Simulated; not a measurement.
# GeH5O (doublet): one geometry, many settings at distance O1–H3 along a hydrogen transfer = 1.586 Å

Aim: run GeH5O (doublet) at one geometry under a spread of methods and options, and see what each costs and gives.

Program: an electronic-structure code, Gaussian basis. Level of theory: the settings change from run to run. These are calculated values, not measurements.

4 further runs of the same task are left out: 4 that didn't finish.

### Step 1. What is computed

The geometry derives from fragments relaxed apart (PBE0/def2-TZVP) and kept rigid, so it is no stationary point. A hydrogen atom is moved between rigid fragments. No spin-orbit coupling is included. The filled d shell of Ge may be among the frozen orbitals whatever the setting's name suggests; the logs give the count.

7 atoms, charge 0, spin multiplicity 2.

Atoms are counted from 1 here; the program's logs count them from 0.

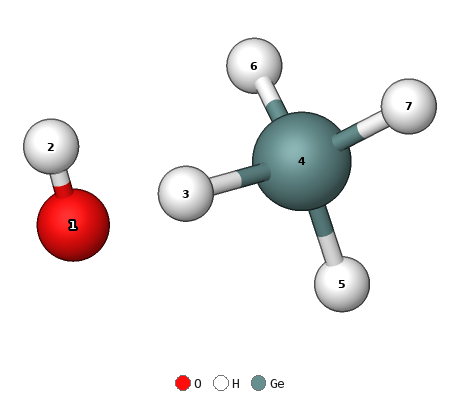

The structure; oxygen red, hydrogen white, germanium teal; atoms are numbered from 1 in the order of the file.

### Step 2. CCSD on UHF/cc-pVDZ

Contents of in.yaml:

```yaml
crystal:
  periodic: [false, false, false]
  atoms:
    - {symbol: O, position_ang: [-2.630277, -0.009969, -0.000001]}
    - {symbol: H, position_ang: [-2.879586, 0.916606, -0.000001]}
    - {symbol: H, position_ang: [-1.044277, -0.009969, -0.000001]}
    - {symbol: Ge, position_ang: [0.589723, -0.009969, 0.000000]}
    - {symbol: H, position_ang: [1.058391, -1.475884, 0.000000]}
    - {symbol: H, position_ang: [1.058393, 0.722988, -1.269519]}
    - {symbol: H, position_ang: [1.058391, 0.722988, 1.269520]}
basis:
  gaussian: {orbitals: cc-pVDZ}
magnetization: {spin_polarized: true, initial_magnetization: 1}
correlation: {method: ccsd, electrons: outside_noble_gas}
accuracy: high
scf: {lower_state_search: off}
```

Command:

```bash
$ dft run in.yaml --threads 1 --pin off --events-out ev --progress --plain --max-ram 2502MiB
```

The log of the run:

```text
Functional definition: HF
  name "HF"
  cite "Fock, Z. Phys. 61, 126 (1930) doi:10.1007/BF01340294"
  parent pbe
  exchange = exact_x
  correlation = 0
these checks for a lower state are left out or cut short: stability, starts, cluster_reference, orbital_swaps, neighbouring_geometries, increment
1436 factors; integrals over basis functions are off by at most 1.0e-8 eV
mean field evaluation 1: about -58581.7237 eV, gradient 2.5e1 eV
mean field evaluation 2: about -58581.7517 eV, gradient 2.5e1 eV
mean field evaluation 4: about -58585.9208 eV, gradient 4.9e0 eV
mean field evaluation 8: about -58586.5617 eV, gradient 4.8e-1 eV
mean field evaluation 16: about -58586.5698 eV, gradient 2.0e-8 eV
mean field -58586.56975091 eV, -2153.0167269427 hartree, gradient 1.1e-8 eV, S^2 0.768036; 0 other end points of the search recorded, 0 dependent functions left out
15 core orbitals not correlated: weight in the atoms' cores, before any rotation towards them, 0.999 or more for the frozen orbitals, at most 0.000 for the correlated occupied ones
reference -58586.56975091 eV, -2153.0167269427 hartree; 8, 7 occupied and 43, 44 virtual orbitals, 1436 factors
second order -7.43270956 eV of doubles, -0.00000000 eV of singles
cycle   1  -8.26846369 eV  change   -8.4e-1 eV  update   7.3e-2
cycle   2  -8.60167672 eV  change   -3.3e-1 eV  update   2.7e-2
cycle   3  -8.64684057 eV  change   -4.5e-2 eV  update   1.5e-2
cycle   4  -8.65256829 eV  change   -5.7e-3 eV  update   9.0e-3
cycle   5  -8.65651226 eV  change   -3.9e-3 eV  update   4.4e-3
cycle   6  -8.65883423 eV  change   -2.3e-3 eV  update   1.8e-3
cycle   7  -8.65926563 eV  change   -4.3e-4 eV  update   7.1e-4
cycle   8  -8.65946378 eV  change   -2.0e-4 eV  update   3.6e-4
cycle   9  -8.65940003 eV  change    6.4e-5 eV  update   2.1e-4
cycle  10  -8.65932616 eV  change    7.4e-5 eV  update   1.0e-4
cycle  11  -8.65934778 eV  change   -2.2e-5 eV  update   4.4e-5
cycle  12  -8.65935295 eV  change   -5.2e-6 eV  update   1.8e-5
cycle  13  -8.65935646 eV  change   -3.5e-6 eV  update   7.8e-6
cycle  14  -8.65935419 eV  change    2.3e-6 eV  update   3.2e-6
cycle  15  -8.65935016 eV  change    4.0e-6 eV  update   1.2e-6
cycle  16  -8.65934933 eV  change    8.3e-7 eV  update   4.3e-7
cycle  17  -8.65934914 eV  change    1.8e-7 eV  update   1.8e-7
cycle  18  -8.65934922 eV  change   -8.1e-8 eV  update   7.2e-8
cycle  19  -8.65934928 eV  change   -5.6e-8 eV  update   3.3e-8
cycle  20  -8.65934930 eV  change   -1.7e-8 eV  update   2.1e-8
cycle  21  -8.65934940 eV  change   -1.1e-7 eV  update   9.4e-8
cycle  22  -8.65934942 eV  change   -1.7e-8 eV  update   3.0e-8
cycle  23  -8.65934942 eV  change   9.8e-10 eV  update   1.0e-8
cycle  24  -8.65934941 eV  change    4.8e-9 eV  update   4.7e-9
cycle  25  -8.65934941 eV  change    2.9e-9 eV  update   2.0e-9
cycle  26  -8.65934941 eV  change    1.0e-9 eV  update  9.3e-10
Total energy: -58595.22910032 eV, -2153.3349521641 hartree
Checks for a lower state left out: stability, starts, cluster_reference, orbital_swaps, neighbouring_geometries, increment
```

Wall time 2.2 s (1 thread of AMD EPYC 9R45, shared host); peak memory 0.31 GiB.

From the report: ⟨S²⟩ of the determinant 0.768 (pure doublet: 0.75); correlation -8.6593 eV; T1 0.020; largest double amplitude 0.05.

### Step 3. BCCD(T) on UHF/6-31G

Edit in.yaml of step 2 so:

```diff
@@ -11,6 +11,6 @@
 basis:
-  gaussian: {orbitals: cc-pVDZ}
+  gaussian: {orbitals: 6-31G}
 magnetization: {spin_polarized: true, initial_magnetization: 1}
-correlation: {method: ccsd, electrons: outside_noble_gas}
-accuracy: high
+correlation: {method: bccd_t, electrons: outside_noble_gas}
 scf: {lower_state_search: off}
+output: {forces: true}
```

Launched as before.

The log of the run:

```text
Functional definition: HF
  name "HF"
  cite "Fock, Z. Phys. 61, 126 (1930) doi:10.1007/BF01340294"
  parent pbe
  exchange = exact_x
  correlation = 0
these checks for a lower state are left out or cut short: starts, cluster_reference, orbital_swaps, neighbouring_geometries, increment
485 factors; integrals over basis functions are off by at most 4.1e-4 eV
mean field evaluation 1: about -58572.2646 eV, gradient 2.4e1 eV
mean field evaluation 2: about -58572.2909 eV, gradient 2.4e1 eV
mean field evaluation 4: about -58576.2377 eV, gradient 4.7e0 eV
mean field evaluation 8: about -58576.8294 eV, gradient 7.9e-1 eV
mean field evaluation 16: about -58576.8482 eV, gradient 2.3e-6 eV
mean field -58576.84824135 eV, -2152.6594680557 hartree, gradient 2.3e-6 eV, S^2 0.767829; 0 other end points of the search recorded, 0 dependent functions left out
15 core orbitals not correlated: weight in the atoms' cores, before any rotation towards them, 0.998 or more for the frozen orbitals, at most 0.001 for the correlated occupied ones
reference -58576.84824135 eV, -2152.6594680557 hartree; 8, 7 occupied and 25, 26 virtual orbitals, 485 factors
second order -4.30758005 eV of doubles, -0.00000000 eV of singles
cycle   1  -4.88830657 eV  change   -5.8e-1 eV  update   7.3e-2
cycle   2  -5.20652311 eV  change   -3.2e-1 eV  update   3.1e-2
cycle   3  -5.24537881 eV  change   -3.9e-2 eV  update   1.5e-2
cycle   4  -5.24425216 eV  change    1.1e-3 eV  update   9.4e-3
cycle   5  -5.24382269 eV  change    4.3e-4 eV  update   4.5e-3
cycle   6  -5.24385543 eV  change   -3.3e-5 eV  update   1.9e-3
cycle   7  -5.24334076 eV  change    5.1e-4 eV  update   8.2e-4
cycle   8  -5.24348407 eV  change   -1.4e-4 eV  update   3.6e-4
cycle   9  -5.24347917 eV  change    4.9e-6 eV  update   2.0e-4
cycle  10  -5.24338998 eV  change    8.9e-5 eV  update   8.9e-5
cycle  11  -5.24340727 eV  change   -1.7e-5 eV  update   4.5e-5
cycle  12  -5.24340985 eV  change   -2.6e-6 eV  update   2.1e-5
cycle  13  -5.24341463 eV  change   -4.8e-6 eV  update   7.6e-6
cycle  14  -5.24341439 eV  change    2.4e-7 eV  update   3.2e-6
cycle  15  -5.24341188 eV  change    2.5e-6 eV  update   1.5e-6
cycle  16  -5.24341095 eV  change    9.3e-7 eV  update   5.5e-7
cycle  17  -5.24341094 eV  change    1.8e-8 eV  update   2.0e-7
perturbative correction -0.07574671 eV, -0.0027836402 hartree
the calculation of the forces begins
Total energy: -58582.16739899 eV, -2152.8549434937 hartree
Atom 0 at    -2.630277    -0.009969    -0.000001 Å, force     0.091027    -1.914691     0.000000 eV/Å
Atom 1 at    -2.879586     0.916606    -0.000001 Å, force    -0.263908     1.803622    -0.000000 eV/Å
Atom 2 at    -1.044277    -0.009969    -0.000001 Å, force     0.435381     0.066378     0.000000 eV/Å
Atom 3 at     0.589723    -0.009969     0.000000 Å, force    -0.783388    -0.007101     0.000000 eV/Å
Atom 4 at     1.058391    -1.475884     0.000000 Å, force     0.142557    -0.262996    -0.000000 eV/Å
Atom 5 at     1.058393     0.722988    -1.269519 Å, force     0.189165     0.157394    -0.250470 eV/Å
Atom 6 at     1.058391     0.722988     1.269520 Å, force     0.189165     0.157394     0.250470 eV/Å
Dipole moment:     0.078921     0.368678     0.000000 e Å
Checks for a lower state left out: starts, cluster_reference, orbital_swaps, neighbouring_geometries, increment
```

Wall time 2 s (1 thread of AMD EPYC 9R45, shared host).

From the report: ⟨S²⟩ of the determinant 0.768 (pure doublet: 0.75); correlation -5.3192 eV; largest double amplitude 0.05.

### Step 4. MRCISD+Q(3,5)/STO-3G

Edit in.yaml of step 3 so:

```diff
@@ -11,6 +11,4 @@
 basis:
-  gaussian: {orbitals: 6-31G}
-magnetization: {spin_polarized: true, initial_magnetization: 1}
-correlation: {method: bccd_t, electrons: outside_noble_gas}
-scf: {lower_state_search: off}
-output: {forces: true}
+  gaussian: {orbitals: STO-3G, fitting: {mean_field: def2-universal-jkfit}}
+magnetization: {spin_polarized: false, initial_magnetization: 1}
+correlation: {method: fic_mrcisd_q, electrons: valence, active_space: {window: {electrons: 3, orbitals: 5}, states: [{multiplicity: 2, weights: [1, 0.5, 1, 1]}, {multiplicity: 4, weights: [1]}]}}
```

Launched as before.

The log of the run:

```text
Functional definition: HF
  name "HF"
  cite "Fock, Z. Phys. 61, 126 (1930) doi:10.1007/BF01340294"
  parent pbe
  exchange = exact_x
  correlation = 0
433 factors; integrals over basis functions are off by at most 1.6e-2 eV
mean field evaluation 1: about -57912.1392 eV, gradient 2.2e1 eV
mean field evaluation 2: about -57915.8080 eV, gradient 1.2e1 eV
mean field evaluation 4: about -57916.9399 eV, gradient 1.8e0 eV
mean field evaluation 8: about -57916.9909 eV, gradient 1.2e-6 eV
mean field evaluation 16: about -57916.8988 eV, gradient 4.4e-1 eV
mean field evaluation 32: about -57916.9885 eV, gradient 4.5e-1 eV
mean field -57916.99087439 eV, -2128.4101570875 hartree, gradient 1.2e-6 eV, S^2 0.750000; 7 other end points of the search recorded, 0 dependent functions left out
[... 1 line left out ...]
state -57916.52981818 eV, -2128.3932135842 hartree
state -57916.46877238 eV, -2128.3909701926 hartree
state -57904.16520295 eV, -2127.9388223556 hartree
state -57903.33644810 eV, -2127.9083661766 hartree
contracted CI cycle   1: correlation 0.00000000 eV, 0.0000000000 hartree, residual 1.07e1 eV
contracted CI cycle   2: correlation -2.84396418 eV, -0.1045137559 hartree, residual 2.16e0 eV
contracted CI cycle   3: correlation -2.95418877 eV, -0.1085644350 hartree, residual 5.86e-1 eV
contracted CI cycle   4: correlation -2.96106226 eV, -0.1088170309 hartree, residual 1.68e-1 eV
contracted CI cycle   5: correlation -2.96160910 eV, -0.1088371272 hartree, residual 4.34e-2 eV
contracted CI cycle   6: correlation -2.96165002 eV, -0.1088386307 hartree, residual 1.51e-2 eV
contracted CI cycle   7: correlation -2.96165663 eV, -0.1088388738 hartree, residual 6.28e-3 eV
contracted CI cycle   8: correlation -2.96165760 eV, -0.1088389094 hartree, residual 2.39e-3 eV
state -57916.52981818 eV, -2128.3932135842 hartree; corrected -57919.74096920 eV, -2128.5112212075 hartree
contracted CI cycle   1: correlation 0.00000000 eV, 0.0000000000 hartree, residual 1.04e1 eV
contracted CI cycle   2: correlation -2.69481255 eV, -0.0990325345 hartree, residual 2.22e0 eV
contracted CI cycle   3: correlation -2.79686931 eV, -0.1027830514 hartree, residual 6.67e-1 eV
contracted CI cycle   4: correlation -2.80522061 eV, -0.1030899559 hartree, residual 1.79e-1 eV
contracted CI cycle   5: correlation -2.80579520 eV, -0.1031110718 hartree, residual 4.26e-2 eV
contracted CI cycle   6: correlation -2.80582878 eV, -0.1031123059 hartree, residual 1.02e-2 eV
contracted CI cycle   7: correlation -2.80583070 eV, -0.1031123763 hartree, residual 3.50e-3 eV
contracted CI cycle   8: correlation -2.80583092 eV, -0.1031123844 hartree, residual 1.09e-3 eV
state -57916.46877238 eV, -2128.3909701926 hartree; corrected -57919.49368857 eV, -2128.5021338120 hartree
contracted CI cycle   1: correlation 0.00000000 eV, 0.0000000000 hartree, residual 9.33e0 eV
contracted CI cycle   2: correlation -2.33948493 eV, -0.0859744855 hartree, residual 1.91e0 eV
contracted CI cycle   3: correlation -2.41752278 eV, -0.0888423236 hartree, residual 5.57e-1 eV
contracted CI cycle   4: correlation -2.42529707 eV, -0.0891280235 hartree, residual 2.17e-1 eV
contracted CI cycle   5: correlation -2.42695546 eV, -0.0891889681 hartree, residual 1.28e-1 eV
contracted CI cycle   6: correlation -2.42779631 eV, -0.0892198689 hartree, residual 9.63e-2 eV
contracted CI cycle   7: correlation -2.42806760 eV, -0.0892298384 hartree, residual 3.95e-2 eV
contracted CI cycle   8: correlation -2.42811325 eV, -0.0892315162 hartree, residual 2.18e-2 eV
contracted CI cycle   9: correlation -2.42813251 eV, -0.0892322239 hartree, residual 1.73e-2 eV
contracted CI cycle  10: correlation -2.42814763 eV, -0.0892327796 hartree, residual 1.41e-2 eV
contracted CI cycle  11: correlation -2.42815647 eV, -0.0892331045 hartree, residual 1.06e-2 eV
contracted CI cycle  12: correlation -2.42816056 eV, -0.0892332548 hartree, residual 7.22e-3 eV
contracted CI cycle  13: correlation -2.42816282 eV, -0.0892333377 hartree, residual 5.79e-3 eV
[... 1597 lines left out ...]
contracted CI cycle 279: correlation -2.83997503 eV, -0.1043671575 hartree, residual 4.82e-1 eV
contracted CI cycle 280: correlation -2.80262784 eV, -0.1029946733 hartree, residual 1.97e0 eV
contracted CI cycle 281: correlation -2.83863397 eV, -0.1043178742 hartree, residual 3.18e-1 eV
contracted CI cycle 282: correlation -2.87552269 eV, -0.1056735099 hartree, residual 2.17e0 eV
contracted CI cycle 283: correlation -2.83755190 eV, -0.1042781088 hartree, residual 3.90e-1 eV
contracted CI cycle 284: correlation -2.81022707 eV, -0.1032739400 hartree, residual 1.42e0 eV
contracted CI cycle 285: correlation -2.83389754 eV, -0.1041438137 hartree, residual 3.09e-1 eV
contracted CI cycle 286: correlation -2.80651349 eV, -0.1031374686 hartree, residual 2.00e0 eV
contracted CI cycle 287: correlation -2.83504237 eV, -0.1041858855 hartree, residual 2.66e-1 eV
contracted CI cycle 288: correlation -2.85550041 eV, -0.1049377046 hartree, residual 1.61e0 eV
contracted CI cycle 289: correlation -2.83460742 eV, -0.1041699012 hartree, residual 2.75e-1 eV
contracted CI cycle 290: correlation -2.81791319 eV, -0.1035563997 hartree, residual 1.24e0 eV
contracted CI cycle 291: correlation -2.83333899 eV, -0.1041232874 hartree, residual 2.65e-1 eV
contracted CI cycle 292: correlation -2.81057339 eV, -0.1032866669 hartree, residual 1.85e0 eV
contracted CI cycle 293: correlation -2.83442806 eV, -0.1041633100 hartree, residual 2.58e-1 eV
contracted CI cycle 294: correlation -2.84353461 eV, -0.1044979696 hartree, residual 7.15e-1 eV
contracted CI cycle 295: correlation -2.83492184 eV, -0.1041814561 hartree, residual 2.77e-1 eV
contracted CI cycle 296: correlation -2.84427701 eV, -0.1045252523 hartree, residual 6.42e-1 eV
contracted CI cycle 297: correlation -2.83422112 eV, -0.1041557051 hartree, residual 3.06e-1 eV
contracted CI cycle 298: correlation -2.84594692 eV, -0.1045866203 hartree, residual 8.62e-1 eV
contracted CI cycle 299: correlation -2.83462062 eV, -0.1041703865 hartree, residual 2.59e-1 eV
contracted CI cycle 300: correlation -2.83947343 eV, -0.1043487240 hartree, residual 3.58e-1 eV
state -57902.89448903 eV, -2127.8921244802 hartree; corrected -57906.78439388 eV, -2128.0350758470 hartree
state -57905.10419033 eV, -2127.9733295054 hartree
contracted CI cycle   1: correlation 0.00000000 eV, 0.0000000000 hartree, residual 9.25e0 eV
contracted CI cycle   2: correlation -2.16336193 eV, -0.0795020845 hartree, residual 1.97e0 eV
contracted CI cycle   3: correlation -2.26801058 eV, -0.0833478517 hartree, residual 6.43e-1 eV
contracted CI cycle   4: correlation -2.28211426 eV, -0.0838661521 hartree, residual 3.54e-1 eV
contracted CI cycle   5: correlation -2.28885565 eV, -0.0841138938 hartree, residual 2.82e-1 eV
contracted CI cycle   6: correlation -2.29232666 eV, -0.0842414511 hartree, residual 1.52e-1 eV
contracted CI cycle   7: correlation -2.29315715 eV, -0.0842719710 hartree, residual 8.09e-2 eV
contracted CI cycle   8: correlation -2.29343935 eV, -0.0842823414 hartree, residual 4.71e-2 eV
contracted CI cycle   9: correlation -2.29350538 eV, -0.0842847682 hartree, residual 2.30e-2 eV
contracted CI cycle  10: correlation -2.29352852 eV, -0.0842856185 hartree, residual 1.72e-2 eV
contracted CI cycle  11: correlation -2.29354220 eV, -0.0842861213 hartree, residual 1.27e-2 eV
contracted CI cycle  12: correlation -2.29354843 eV, -0.0842863502 hartree, residual 8.05e-3 eV
contracted CI cycle  13: correlation -2.29355182 eV, -0.0842864749 hartree, residual 7.67e-3 eV
contracted CI cycle  14: correlation -2.29355520 eV, -0.0842865988 hartree, residual 8.27e-3 eV
contracted CI cycle  15: correlation -2.29355865 eV, -0.0842867259 hartree, residual 6.16e-3 eV
contracted CI cycle  16: correlation -2.29356037 eV, -0.0842867891 hartree, residual 4.63e-3 eV
contracted CI cycle  17: correlation -2.29356126 eV, -0.0842868216 hartree, residual 3.05e-3 eV
contracted CI cycle  18: correlation -2.29356158 eV, -0.0842868333 hartree, residual 1.69e-3 eV
state -57905.10419033 eV, -2127.9733295054 hartree; corrected -57907.60526278 eV, -2128.0652422227 hartree
state -57917.35633113 eV, -2128.4235873749 hartree; corrected -57919.71957439 eV, -2128.5104349629 hartree
state -57908.95214295 eV, -2128.1147391559 hartree; corrected -57915.43370647 eV, -2128.3529322220 hartree
state -57903.16463511 eV, -2127.9020521656 hartree; corrected -57908.94665676 eV, -2128.1145375422 hartree
state -57903.03464729 eV, -2127.8972752014 hartree; corrected -57906.79592805 eV, -2128.0354997199 hartree
state -57905.06592513 eV, -2127.9719232851 hartree; corrected -57907.60146633 eV, -2128.0651027055 hartree
WARN: the results are in doubt because another end's mean lies 1.241 eV lower, and its corrected mean 0.030 eV higher
Total energy: -57911.28455084 eV, -2128.2004535648 hartree
In doubt: another end's mean lies 1.241 eV lower, and its corrected mean 0.030 eV higher
```

It took 12 s on 1 thread of AMD EPYC 9R45, shared host.

From the report: 28 determinants; active occupations (of the averaged states) 1.52, 0.75, 0.29, 0.22, 0.22. Mind the lines of doubt at the end of the log.

### Step 5. All runs side by side

Where basis and cores are those of an earlier UCCSDT(Q)/cc-pVDZ run (-58595.4188 eV), and the state is the same kind, the miss against it is given. † marks a result that the program doubts.

```csv
level,correlated,functions,energy (eV),from UCCSDT(Q) (meV),time
CCSD on UHF/cc-pVDZ,outside noble gas,66,-58595.2291,189.7,2.2 s
BCCD(T) on UHF/6-31G,outside noble gas,48,-58582.1674,,2 s
"MRCISD+Q(3,5)/STO-3G (mean of several states) †",valence,28,-57911.2846,,12 s
```

### Step 6. Summary of results

| quantity | value |
| --- | --- |
| runs | 3 |
| quickest | BCCD(T) on UHF/6-31G, 2 s |
| slowest | MRCISD+Q(3,5)/STO-3G (mean of several states) †, 12 s |

What this shows: Total energies in different bases, with other cores or another treatment of relativity can't be set against each other. MRCISD+Q(3,5)/STO-3G (mean of several states) † took 6 times as long as BCCD(T) on UHF/6-31G; the jobs differ in more than the method.
